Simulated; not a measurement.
# Neighbours in TaCu₃Te₄, shell by shell

TaCu₃Te₄, cubic, space group P4̄3m (No. 215), with a = 5.858 Å. The picture shows the structure after relaxing cell and atoms with PBEsol.

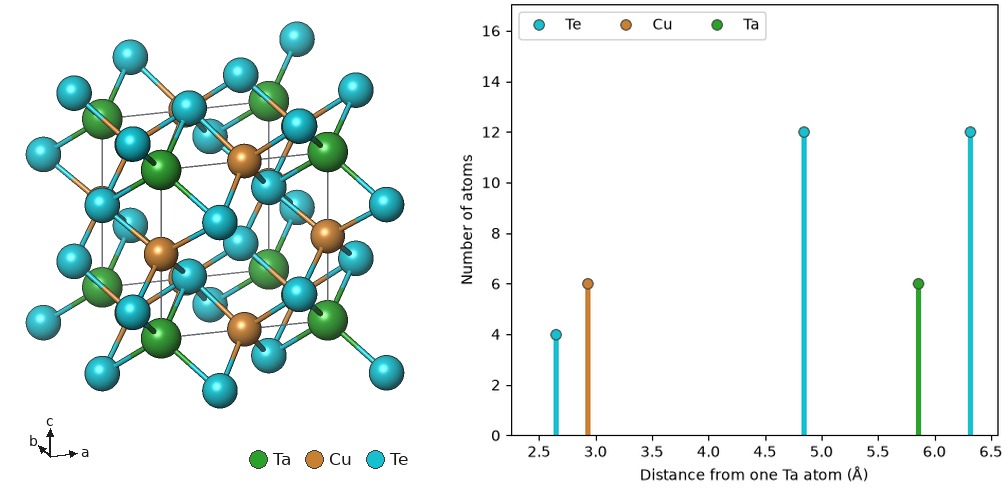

Counting outward from one Ta, the atoms come in shells: 4 Te at 2.65 Å, 6 Cu at 2.93 Å, 12 Te at 4.84 Å and 6 Ta at 5.86 Å. These are the distances at which a pair distribution function of the crystal peaks. The nearest other Ta atoms lie 5.86 Å away, 2.21 times as far as the first shell.

| distance (Å) | element | atoms |
| --- | --- | --- |
| 2.648 | Te | 4 |
| 2.929 | Cu | 6 |
| 4.839 | Te | 12 |
| 5.858 | Ta | 6 |
| 6.311 | Te | 12 |

Whether TaCu₃Te₄ takes this structure at room conditions isn't tested here.

Run time: 74 s on 1 thread of Arm Neoverse V2, shared host (cell relaxation, PBEsol, TaCu3Te4, 8 atoms, k-mesh 5×5×5, cutoff 420 eV).
